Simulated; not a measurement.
**AsH− (doublet): wave-function methods side by side at distance As1–H2 = 2.489 Å, aug-cc-pVDZ**

Aim: climb from Hartree-Fock through coupled cluster and multireference methods for AsH− (doublet) at one geometry and basis, and see what each rung misses.

The runs use an electronic-structure code, Gaussian basis; aug-cc-pVDZ, core rule «outside noble gas», up to 14 orbitals frozen.

The runs, in order: UHF; CCSD(T) on ROHF; CCSD(T) on UHF; BCCD(T) on ROHF; CISD as a restricted active space (open shells left free, so some higher excitations enter); CCSDT(Q) on ROHF; CCSDT(Q) on UHF; CCSDTQ on ROHF; CCSDTQ on UHF; CASSCF and MRCISD+Q, 3 electrons in 3 orbitals; CASSCF and NEVPT2, 3 electrons in 3 orbitals; CASSCF and MRCISD+Q, 7 electrons in 5 orbitals; CASSCF and NEVPT2, 7 electrons in 5 orbitals; Full CI.

1 further run of the same task is left out (for a known fault of the program). Runs told in other sessions of the task aren't counted.

## (1) The geometry

The geometry derives from a PBE0/def2-TZVPD stationary point (not a proven minimum). One bond is set to the value named and the two fragments are kept rigid. No spin-orbit coupling is included. The filled d shell of As may be among the frozen orbitals whatever the setting's name suggests.

2 atoms, charge -1, spin multiplicity 2.

Atoms are counted from 1 here; the program's logs count them from 0.

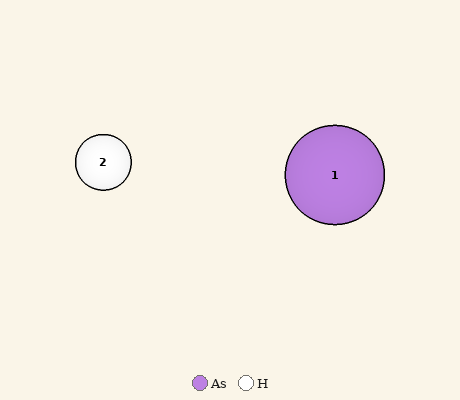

The geometry (arsenic purple, hydrogen white); atoms are numbered from 1 in the order of the file.

In the tables R marks a restricted open-shell determinant and U an unrestricted one; 'pair' is the active space of 3 electrons in 3 orbitals; 'valence' is the active space of 7 electrons in 5 orbitals; energies count from the table's Hartree-Fock row.

## (2) UHF

in.yaml

```yaml
crystal:
  periodic: [false, false, false]
  atoms:
    - {symbol: As, position_ang: [0.000000, 0.000000, 0.000000]}
    - {symbol: H, position_ang: [0.000000, 0.000000, 2.489000]}
basis:
  gaussian: {orbitals: aug-cc-pVDZ}
total_charge: -1
magnetization: {spin_polarized: true, initial_magnetization: 1}
hamiltonian: {xc: hf}
output: {orbitals: {seedname: orbitals}}
```

Started as:

```console
dft run in.yaml --threads 1 --pin off --events-out ev --progress --plain --max-ram 4096MiB --backend cpu
```

Log:

```text
Functional definition: HF
  name "HF"
  cite "Fock, Z. Phys. 61, 126 (1930) doi:10.1007/BF01340294"
  parent pbe
  exchange = exact_x
  correlation = 0
509 factors; integrals over basis functions are off by at most 7.9e-4 eV
mean field evaluation 1: about -60806.8117 eV, gradient 1.0e1 eV
mean field evaluation 2: about -60806.8113 eV, gradient 1.0e1 eV
mean field evaluation 4: about -60808.0049 eV, gradient 1.3e0 eV
mean field evaluation 8: about -60808.0439 eV, gradient 4.6e-1 eV
mean field evaluation 16: about -60808.4975 eV, gradient 1.6e-5 eV
mean field evaluation 32: about -60808.3693 eV, gradient 5.4e-1 eV
mean field evaluation 64: about -60808.4943 eV, gradient 2.2e-1 eV
mean field evaluation 96: about -60807.1550 eV, gradient 1.6e0 eV
mean field evaluation 128: about -60805.5237 eV, gradient 3.2e0 eV
mean field evaluation 160: about -60808.0437 eV, gradient 4.6e-1 eV
mean field evaluation 192: about -60807.8691 eV, gradient 1.3e-1 eV
mean field evaluation 224: about -60798.4779 eV, gradient 1.3e1 eV
mean field evaluation 256: about -60805.6947 eV, gradient 4.6e0 eV
mean field -60808.49750830 eV, -2234.6710659499 hartree, gradient 1.6e-5 eV, S^2 1.426433; 14 other end points of the search recorded, 0 dependent functions left out
reference -60808.49750830 eV, -2234.6710659499 hartree; 18, 17 occupied and 27, 28 virtual orbitals, 509 factors
Total energy: -60808.49750830 eV, -2234.6710659499 hartree
```

Wall time 3.6 s (1 thread of AMD EPYC 7R13, shared host); peak memory 0.33 GiB.

From the report: ⟨S²⟩ of the determinant 1.426 (pure doublet: 0.75). The determinant of HF (⟨S²⟩ 1.43) is far from a pure spin state, so its energy mixes those of several spin states; that is harmless only where they are near-degenerate.

## (3) CCSD(T) on ROHF

in.yaml, as its differences from that of step 2:

```diff
@@ -8,4 +8,3 @@
 total_charge: -1
-magnetization: {spin_polarized: true, initial_magnetization: 1}
-hamiltonian: {xc: hf}
-output: {orbitals: {seedname: orbitals}}
+magnetization: {spin_polarized: false, initial_magnetization: 1}
+correlation: {method: ccsd_t, electrons: outside_noble_gas}
```

Same command.

Log, cut to the lines that bear on the results:

```text
Functional definition: HF
  name "HF"
  cite "Fock, Z. Phys. 61, 126 (1930) doi:10.1007/BF01340294"
  parent pbe
[...]
509 factors; integrals over basis functions are off by at most 7.9e-4 eV
[...]
mean field -60807.94010373 eV, -2234.6505817100 hartree, gradient 6.6e-7 eV, S^2 0.750000; 8 other end points of the search recorded, 0 dependent functions left out
[...]
determinant -60807.94010373 eV, -2234.6505817100 hartree, with singles and doubles -60811.79149903 eV, -2234.7921178767 hartree
determinant -60806.47934841 eV, -2234.5968999422 hartree, with singles and doubles -60809.69464191 eV, -2234.7150597989 hartree
determinant -60806.38285839 eV, -2234.5933539993 hartree, with singles and doubles -60810.07618956 eV, -2234.7290814164 hartree
determinant -60804.64586598 eV, -2234.5295207054 hartree, with singles and doubles -60808.25848754 eV, -2234.6622820992 hartree
unrestricted determinant -60808.49750830 eV, -2234.6710659499 hartree, S^2 1.4264
14 core orbitals not correlated: weight in the atoms' cores, before any rotation towards them, 1.000 or more for the frozen orbitals, at most 0.000 for the correlated occupied ones
reference -60807.94010373 eV, -2234.6505817100 hartree; 4, 3 occupied and 27, 28 virtual orbitals, 509 factors
second order -2.95507045 eV of doubles, -0.05906116 eV of singles
cycle   1  -3.85152878 eV  change   -1.3e-4 eV  update   2.5e-3
[...]
cycle  10  -3.85296867 eV  change    1.7e-6 eV  update   5.6e-6
perturbative correction -0.18163984 eV, -0.0066751412 hartree
Total energy: -60811.97471225 eV, -2234.7988508382 hartree
```

Wall time 7 s (1 thread of AMD EPYC 7R13, shared host); peak memory 0.33 GiB.

From the report: correlation -4.0346 eV; T1 0.051; largest double amplitude 0.15.

## (4) CCSD(T) on UHF

in.yaml, as its differences from that of step 3:

```diff
@@ -8,3 +8,3 @@
 total_charge: -1
-magnetization: {spin_polarized: false, initial_magnetization: 1}
+magnetization: {spin_polarized: true, initial_magnetization: 1}
 correlation: {method: ccsd_t, electrons: outside_noble_gas}
```

Same command.

Log, cut to the lines that bear on the results:

```text
Functional definition: HF
  name "HF"
  cite "Fock, Z. Phys. 61, 126 (1930) doi:10.1007/BF01340294"
  parent pbe
[...]
509 factors; integrals over basis functions are off by at most 7.9e-4 eV
[...]
mean field -60808.49750830 eV, -2234.6710659499 hartree, gradient 1.4e-6 eV, S^2 1.426434; 27 other end points of the search recorded, 0 dependent functions left out
determinant -60808.49750830 eV, -2234.6710659499 hartree, with singles and doubles -60811.74964648 eV, -2234.7905798237 hartree
determinant -60808.21834740 eV, -2234.6608069761 hartree, with singles and doubles -60811.66787666 eV, -2234.7875748383 hartree
determinant -60808.12723494 eV, -2234.6574586552 hartree, with singles and doubles -60811.17039340 eV, -2234.7692926657 hartree
determinant -60807.86981226 eV, -2234.6479985459 hartree, with singles and doubles -60810.98160588 eV, -2234.7623548522 hartree
[...]
determinant -60808.49750830 eV, -2234.6710659499 hartree, with singles and doubles -60811.78631858 eV, -2234.7919274986 hartree
determinant -60808.21834740 eV, -2234.6608069761 hartree, with singles and doubles -60811.73008403 eV, -2234.7898609170 hartree
determinant -60808.02473368 eV, -2234.6536918030 hartree, with singles and doubles -60811.78686290 eV, -2234.7919475022 hartree
determinant -60808.02473368 eV, -2234.6536918030 hartree, with singles and doubles -60811.79272108 eV, -2234.7921627861 hartree
14 core orbitals not correlated: weight in the atoms' cores, before any rotation towards them, 1.000 or more for the frozen orbitals, at most 0.000 for the correlated occupied ones
reference -60808.49750830 eV, -2234.6710659499 hartree; 4, 3 occupied and 27, 28 virtual orbitals, 509 factors
second order -2.41040306 eV of doubles, -0.00000000 eV of singles
cycle   1  -3.28880944 eV  change    8.4e-7 eV  update   3.2e-6
perturbative correction -0.16065505 eV, -0.0059039643 hartree
Total energy: -60811.94697279 eV, -2234.7978314320 hartree
```

It took 12 s on 1 thread of AMD EPYC 7R13, shared host; peak memory 0.33 GiB.

From the report: ⟨S²⟩ of the determinant 1.426 (pure doublet: 0.75); correlation -3.4495 eV; T1 0.089; largest double amplitude 0.11. The determinant of CCSD(T) (⟨S²⟩ 1.43) is far from a pure spin state, so its energy mixes those of several spin states; high orders of coupled cluster remove much of that, low ones don't.

## (5) BCCD(T) on ROHF

in.yaml, as its differences from that of step 4:

```diff
@@ -8,3 +8,3 @@
 total_charge: -1
-magnetization: {spin_polarized: true, initial_magnetization: 1}
-correlation: {method: ccsd_t, electrons: outside_noble_gas}
+magnetization: {spin_polarized: false, initial_magnetization: 1}
+correlation: {method: bccd_t, electrons: outside_noble_gas}
```

The command is unchanged.

Log, cut to the lines that bear on the results:

```text
Functional definition: HF
  name "HF"
  cite "Fock, Z. Phys. 61, 126 (1930) doi:10.1007/BF01340294"
  parent pbe
[...]
509 factors; integrals over basis functions are off by at most 7.9e-4 eV
[...]
mean field -60807.94010373 eV, -2234.6505817100 hartree, gradient 6.6e-7 eV, S^2 0.750000; 8 other end points of the search recorded, 0 dependent functions left out
[...]
determinant -60807.94010373 eV, -2234.6505817100 hartree, with singles and doubles -60811.79149903 eV, -2234.7921178767 hartree
determinant -60806.47934841 eV, -2234.5968999422 hartree, with singles and doubles -60809.69464191 eV, -2234.7150597989 hartree
determinant -60806.38285839 eV, -2234.5933539993 hartree, with singles and doubles -60810.07618956 eV, -2234.7290814164 hartree
determinant -60804.64586598 eV, -2234.5295207054 hartree, with singles and doubles -60808.25848754 eV, -2234.6622820992 hartree
unrestricted determinant -60808.49750830 eV, -2234.6710659499 hartree, S^2 1.4264
14 core orbitals not correlated: weight in the atoms' cores, before any rotation towards them, 1.000 or more for the frozen orbitals, at most 0.000 for the correlated occupied ones
reference -60807.94010373 eV, -2234.6505817100 hartree; 4, 3 occupied and 27, 28 virtual orbitals, 509 factors
second order -2.95507045 eV of doubles, -0.05906116 eV of singles
cycle   1  -3.84971280 eV  change    1.7e-3 eV  update   2.8e-2
[...]
cycle  13  -3.85231369 eV  change   -4.3e-7 eV  update   7.4e-6
perturbative correction -0.17880365 eV, -0.0065709131 hartree
Total energy: -60811.97122108 eV, -2234.7987225400 hartree
```

Run time: 7.5 s. Hardware: 1 thread of AMD EPYC 7R13, shared host; peak memory 0.33 GiB.

From the report: correlation -4.0311 eV; largest double amplitude 0.13.

## (6) CISD as a restricted active space (open shells left free, so some higher excitations enter)

in.yaml, as its differences from that of step 5:

```diff
@@ -9,2 +9,2 @@
 magnetization: {spin_polarized: false, initial_magnetization: 1}
-correlation: {method: bccd_t, electrons: outside_noble_gas}
+correlation: {active_space: {ras: {orbitals: [3, 1, 27], electrons: 7, max_holes: 2, max_particles: 2}, fixed_orbitals: true}}
```

The command is unchanged.

Log:

```text
Functional definition: HF
  name "HF"
  cite "Fock, Z. Phys. 61, 126 (1930) doi:10.1007/BF01340294"
  parent pbe
  exchange = exact_x
  correlation = 0
509 factors; integrals over basis functions are off by at most 7.9e-4 eV
mean field evaluation 1: about -60806.6479 eV, gradient 1.4e1 eV
mean field evaluation 2: about -60806.6475 eV, gradient 1.4e1 eV
mean field evaluation 4: about -60807.9170 eV, gradient 1.3e0 eV
mean field evaluation 8: about -60807.9401 eV, gradient 4.5e-4 eV
mean field evaluation 16: about -60804.6459 eV, gradient 9.0e-3 eV
mean field evaluation 32: about -60807.9401 eV, gradient 2.8e-6 eV
mean field evaluation 64: about -60806.3662 eV, gradient 3.3e0 eV
mean field evaluation 96: about -60806.3829 eV, gradient 1.8e-2 eV
mean field -60807.94010373 eV, -2234.6505817100 hartree, gradient 6.6e-7 eV, S^2 0.750000; 8 other end points of the search recorded, 0 dependent functions left out
reference -60807.94010373 eV, -2234.6505817100 hartree; 18, 17 occupied and 27, 28 virtual orbitals, 509 factors
state -60811.53408808 eV, -2234.7826581986 hartree
Total energy: -60811.53408808 eV, -2234.7826581986 hartree
```

Wall time 2.7 s (1 thread of AMD EPYC 7R13, shared host); peak memory 0.33 GiB.

From the report: 4,910 determinants.

## (7) CCSDT(Q) on ROHF

in.yaml, as its differences from that of step 6:

```diff
@@ -9,2 +9,2 @@
 magnetization: {spin_polarized: false, initial_magnetization: 1}
-correlation: {active_space: {ras: {orbitals: [3, 1, 27], electrons: 7, max_holes: 2, max_particles: 2}, fixed_orbitals: true}}
+correlation: {method: ccsdt_q, electrons: outside_noble_gas}
```

Same command.

Log, cut to the lines that bear on the results:

```text
Functional definition: HF
  name "HF"
  cite "Fock, Z. Phys. 61, 126 (1930) doi:10.1007/BF01340294"
  parent pbe
[...]
773 factors; integrals over basis functions are off by at most 2.1e-7 eV
[...]
mean field -60807.94010739 eV, -2234.6505818444 hartree, gradient 6.7e-7 eV, S^2 0.750000; 8 other end points of the search recorded, 0 dependent functions left out
[...]
determinant -60807.94010739 eV, -2234.6505818444 hartree, with singles and doubles -60811.79150146 eV, -2234.7921179657 hartree
determinant -60806.47935492 eV, -2234.5969001811 hartree, with singles and doubles -60809.69464559 eV, -2234.7150599339 hartree
determinant -60806.38286289 eV, -2234.5933541646 hartree, with singles and doubles -60810.07619288 eV, -2234.7290815383 hartree
determinant -60804.64586968 eV, -2234.5295208416 hartree, with singles and doubles -60808.25849054 eV, -2234.6622822092 hartree
unrestricted determinant -60808.49751170 eV, -2234.6710660748 hartree, S^2 1.4264
14 core orbitals not correlated: weight in the atoms' cores, before any rotation towards them, 1.000 or more for the frozen orbitals, at most 0.000 for the correlated occupied ones
reference -60807.94010739 eV, -2234.6505818444 hartree; 4, 3 occupied and 27, 28 virtual orbitals, 773 factors
second order -2.95507520 eV of doubles, -0.05906117 eV of singles
cycle   1  -3.51931764 eV  change   -5.0e-1 eV  update   1.0e-1
[...]
cycle  22  -4.07414086 eV  change    1.9e-8 eV  update   5.0e-7
perturbative correction -0.01417402 eV, -0.0005208858 hartree
Total energy: -60812.02842227 eV, -2234.8008246452 hartree
```

Run time: 14 s. Hardware: 1 thread of AMD EPYC 7R13, shared host; peak memory 0.33 GiB.

From the report: correlation -4.0883 eV; T1 0.053; largest double amplitude 0.17.

## (8) CCSDT(Q) on UHF

in.yaml, as its differences from that of step 7:

```diff
@@ -8,3 +8,3 @@
 total_charge: -1
-magnetization: {spin_polarized: false, initial_magnetization: 1}
+magnetization: {spin_polarized: true, initial_magnetization: 1}
 correlation: {method: ccsdt_q, electrons: outside_noble_gas}
```

The command is unchanged.

Log, cut to the lines that bear on the results:

```text
Functional definition: HF
  name "HF"
  cite "Fock, Z. Phys. 61, 126 (1930) doi:10.1007/BF01340294"
  parent pbe
[...]
773 factors; integrals over basis functions are off by at most 2.1e-7 eV
[...]
mean field -60808.49751170 eV, -2234.6710660748 hartree, gradient 2.0e-6 eV, S^2 1.426434; 27 other end points of the search recorded, 0 dependent functions left out
determinant -60808.49751170 eV, -2234.6710660748 hartree, with singles and doubles -60811.74964594 eV, -2234.7905798039 hartree
determinant -60808.21835287 eV, -2234.6608071771 hartree, with singles and doubles -60811.66787645 eV, -2234.7875748306 hartree
determinant -60808.12723795 eV, -2234.6574587657 hartree, with singles and doubles -60811.17039692 eV, -2234.7692927950 hartree
determinant -60807.86981740 eV, -2234.6479987348 hartree, with singles and doubles -60810.98160937 eV, -2234.7623549804 hartree
[...]
determinant -60808.21835287 eV, -2234.6608071771 hartree, with singles and doubles -60811.73008703 eV, -2234.7898610273 hartree
determinant -60808.02473754 eV, -2234.6536919452 hartree, with singles and doubles -60811.78686436 eV, -2234.7919475556 hartree
determinant -60808.02473754 eV, -2234.6536919452 hartree, with singles and doubles -60811.79272226 eV, -2234.7921628293 hartree
14 core orbitals not correlated: weight in the atoms' cores, before any rotation towards them, 1.000 or more for the frozen orbitals, at most 0.000 for the correlated occupied ones
reference -60808.49751170 eV, -2234.6710660748 hartree; 4, 3 occupied and 27, 28 virtual orbitals, 773 factors
second order -2.41040375 eV of doubles, -0.00000000 eV of singles
cycle   1  -2.81907107 eV  change   -4.1e-1 eV  update   7.7e-2
[...]
cycle  24  -3.51779064 eV  change   -2.2e-7 eV  update   6.5e-7
perturbative correction -0.01475469 eV, -0.0005422250 hartree
Total energy: -60812.03005703 eV, -2234.8008847215 hartree
```

It took 20 s on 1 thread of AMD EPYC 7R13, shared host; peak memory 0.33 GiB.

From the report: ⟨S²⟩ of the determinant 1.426 (pure doublet: 0.75); correlation -3.5325 eV; T1 0.108; largest double amplitude 0.13. The determinant of CCSDT(Q) (⟨S²⟩ 1.43) is far from a pure spin state, so its energy mixes those of several spin states; high orders of coupled cluster remove much of that, low ones don't.

## (9) CCSDTQ on ROHF

in.yaml, as its differences from that of step 8:

```diff
@@ -8,3 +8,3 @@
 total_charge: -1
-magnetization: {spin_polarized: true, initial_magnetization: 1}
-correlation: {method: ccsdt_q, electrons: outside_noble_gas}
+magnetization: {spin_polarized: false, initial_magnetization: 1}
+correlation: {method: ccsdtq, electrons: outside_noble_gas}
```

Started as:

```console
dft run in.yaml --threads 2 --pin off --events-out ev --progress --plain --max-ram 24576MiB --backend cuda --devices 0, --max-vram 18GiB
```

Log, cut to the lines that bear on the results:

```text
Functional definition: HF
  name "HF"
  cite "Fock, Z. Phys. 61, 126 (1930) doi:10.1007/BF01340294"
  parent pbe
[...]
773 factors; integrals over basis functions are off by at most 2.1e-7 eV
[...]
mean field -60807.94010739 eV, -2234.6505818444 hartree, gradient 6.7e-7 eV, S^2 0.750000; 8 other end points of the search recorded, 0 dependent functions left out
[...]
determinant -60807.94010739 eV, -2234.6505818444 hartree, with singles and doubles -60811.79150022 eV, -2234.7921179204 hartree
determinant -60806.47935492 eV, -2234.5969001811 hartree, with singles and doubles -60809.69464353 eV, -2234.7150598584 hartree
determinant -60806.38286289 eV, -2234.5933541646 hartree, with singles and doubles -60810.07619080 eV, -2234.7290814618 hartree
determinant -60804.64586968 eV, -2234.5295208416 hartree, with singles and doubles -60808.25848732 eV, -2234.6622820909 hartree
unrestricted determinant -60808.49751170 eV, -2234.6710660748 hartree, S^2 1.4264
14 core orbitals not correlated: weight in the atoms' cores, before any rotation towards them, 1.000 or more for the frozen orbitals, at most 0.000 for the correlated occupied ones
reference -60807.94010739 eV, -2234.6505818444 hartree; 4, 3 occupied and 27, 28 virtual orbitals, 773 factors
second order -2.95507520 eV of doubles, -0.05906117 eV of singles
cycle   1  -3.51931923 eV  change   -5.0e-1 eV  update   1.0e-1
[...]
cycle  25  -4.09075221 eV  change   -1.3e-8 eV  update   4.2e-7
Total energy: -60812.03085960 eV, -2234.8009142153 hartree
```

Run time: 36 s. Hardware: 1 × H100 (card shared with other runs) with 2 threads of AMD EPYC 7R13, shared host; peak host memory 0.86 GiB.

From the report: correlation -4.0908 eV; T1 0.053; largest double amplitude 0.17.

## (10) CCSDTQ on UHF

in.yaml, as its differences from that of step 9:

```diff
@@ -8,3 +8,3 @@
 total_charge: -1
-magnetization: {spin_polarized: false, initial_magnetization: 1}
+magnetization: {spin_polarized: true, initial_magnetization: 1}
 correlation: {method: ccsdtq, electrons: outside_noble_gas}
```

The command is unchanged.

Log, cut to the lines that bear on the results:

```text
Functional definition: HF
  name "HF"
  cite "Fock, Z. Phys. 61, 126 (1930) doi:10.1007/BF01340294"
  parent pbe
[...]
773 factors; integrals over basis functions are off by at most 2.1e-7 eV
[...]
mean field -60808.49751170 eV, -2234.6710660748 hartree, gradient 2.0e-6 eV, S^2 1.426434; 27 other end points of the search recorded, 0 dependent functions left out
determinant -60808.49751170 eV, -2234.6710660748 hartree, with singles and doubles -60811.74964372 eV, -2234.7905797224 hartree
determinant -60808.21835287 eV, -2234.6608071771 hartree, with singles and doubles -60811.66787320 eV, -2234.7875747113 hartree
determinant -60808.12723795 eV, -2234.6574587657 hartree, with singles and doubles -60811.17039543 eV, -2234.7692927402 hartree
determinant -60807.86981740 eV, -2234.6479987348 hartree, with singles and doubles -60810.98160818 eV, -2234.7623549367 hartree
[...]
determinant -60808.49751170 eV, -2234.6710660748 hartree, with singles and doubles -60811.78631665 eV, -2234.7919274278 hartree
determinant -60808.21835287 eV, -2234.6608071771 hartree, with singles and doubles -60811.73008368 eV, -2234.7898609040 hartree
determinant -60808.02473754 eV, -2234.6536919452 hartree, with singles and doubles -60811.78686347 eV, -2234.7919475230 hartree
determinant -60808.02473754 eV, -2234.6536919452 hartree, with singles and doubles -60811.79272204 eV, -2234.7921628214 hartree
14 core orbitals not correlated: weight in the atoms' cores, before any rotation towards them, 1.000 or more for the frozen orbitals, at most 0.000 for the correlated occupied ones
reference -60808.49751170 eV, -2234.6710660748 hartree; 4, 3 occupied and 27, 28 virtual orbitals, 773 factors
second order -2.41040375 eV of doubles, -0.00000000 eV of singles
cycle   1  -2.81907196 eV  change   -4.1e-1 eV  update   7.7e-2
[...]
cycle  32  -3.53370234 eV  change   -1.6e-7 eV  update   2.5e-7
Total energy: -60812.03121404 eV, -2234.8009272406 hartree
```

Wall time 26 s (1 × H100 (card shared with other runs) with 2 threads of AMD EPYC 7R13, shared host); peak host memory 0.85 GiB.

From the report: ⟨S²⟩ of the determinant 1.426 (pure doublet: 0.75); correlation -3.5337 eV; T1 0.110; largest double amplitude 0.14. The determinant of CCSDTQ (⟨S²⟩ 1.43) is far from a pure spin state, so its energy mixes those of several spin states; high orders of coupled cluster remove much of that, low ones don't.

[end of part 1 of 2]
